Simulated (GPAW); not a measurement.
Consider La2O3 (P-3m1).

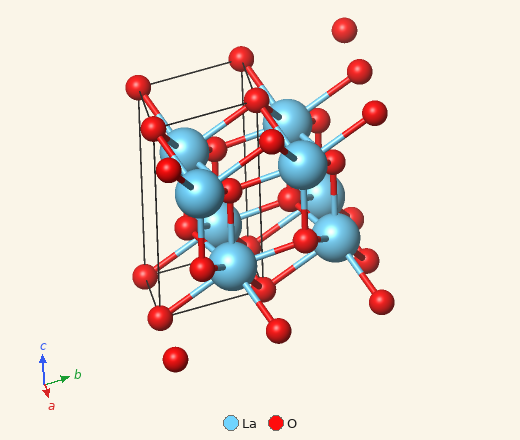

The structure (lanthanum blue, oxygen red). Bonds to atoms that aren't drawn are left out. 2×2×1 cells are drawn. Some periodic images of atoms are drawn too.

```xyz
5
Lattice="3.9308 0.0000 0.0000 -1.9654 3.4042 0.0000 0.0000 0.0000 6.1120" Properties=species:S:1:pos:R:3 pbc="T T T"
La    0.0000    2.2694    1.5050
La    1.9654    1.1347    4.6070
O     0.0000    0.0000    0.0000
O     0.0000    2.2694    3.9477
O     1.9654    1.1347    2.1643
```

Absorber: atom 4, with 3 La at 2.36 Å and 1 La at 2.44 Å (distorted tetrahedral, site symmetry 3m). Method: GPAW, LDA, full core hole (charged cell), 15-atom cell with 6.8 Å between holes, 4×4×4 k points, dipole transitions, Gaussian full width 0.9 eV up to 4 eV, rising linearly to 3.5 eV at 25 eV, without spin-orbit coupling.

What does the O K edge look like?

Main maxima up to 24 eV above the zero (height): 0.5 eV (1.43), 1.7 eV (1.83), 5.4 eV (2.76) and 11.9 eV (1.06). A K edge sees empty p states on the absorber. The total-energy difference plus the lowest empty eigenvalue puts the zero at 534.89 eV. One term is added: -8.83 eV, since the hole is spin-paired here and a spin-polarised one costs that much less in the free atom (computed apart). The photon energy is then 526.06 eV. The functional and the charged cell's background leave an error in such absolute values: in the free atom LDA prices this hole 4.1 eV below PBE (computed apart), and PBE is itself good to a few eV.

The O K spectrum (energy from the lowest empty level; intensity scaled to a mean of 1 over the first 20 eV; polarised curves are means over the symmetry-equivalent atoms):

```csv
E (eV),isotropic,ε ⊥ c,ε ∥ c
-2.0,0.00,0.00,0.00
-0.5,0.14,0.15,0.13
1.0,1.36,1.10,1.88
2.5,1.27,1.04,1.73
4.0,1.16,1.12,1.23
5.5,2.69,3.26,1.56
7.0,0.64,0.68,0.56
8.5,0.41,0.32,0.58
10.0,0.77,0.80,0.71
11.5,1.04,0.95,1.21
13.0,0.89,0.78,1.11
14.5,0.73,0.70,0.77
16.0,0.69,0.82,0.45
17.5,0.68,0.81,0.43
19.0,0.69,0.78,0.52
20.5,0.73,0.69,0.81
22.0,0.77,0.60,1.11
23.5,0.82,0.66,1.14
25.0,0.89,0.83,1.01
26.5,0.93,0.97,0.87
28.0,0.94,1.04,0.74
```

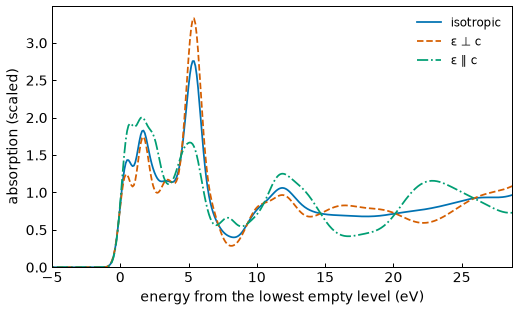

The O K edge.

The crystal has 2 inequivalent O sites and not all are shown here, while a measurement adds them all. The mesh is coarse (0.28 Å⁻¹ between points), so small maxima may be mesh ripples. The structure is a computed Materials Project entry and may be a hypothetical form.

Wall times of the underlying runs (GPAW, LDA, La2O3, cutoff 500 eV), all on 4 MPI ranks of Arm Neoverse N1, shared host:

| run | atoms | k-mesh | spectrum's k-mesh | empty bands | core hole | wall time |
| --- | --- | --- | --- | --- | --- | --- |
| SCF | 5 | 7×7×4 | – | – | – | 42 s |
| core-level spectrum | 15 | 3×3×3 | 4×4×4 | 179 | FCH | 20 min |

[Banner, clock and machine lines of the logs are left out without a mark of their own.]

[Logs are printed without paths, hosts, clocks, repeated set-up lines and the standing remarks that a program may print on its own settings, such as how far it seeks lower states.]

[Hosts, paths, dates, database ids (printed as entryN), source tags and the programs' standing remarks are cut or masked in the printed files.]

[Lists of maxima count a maximum above −3 eV only where it reaches 4 % of the highest in the window and stands out from its surroundings by 2 % of it (1.5 % where it reaches 55 %); shoulders and weaker maxima are passed over, and of the rest the first, up to two pre-edge ones and the few strongest are named.]
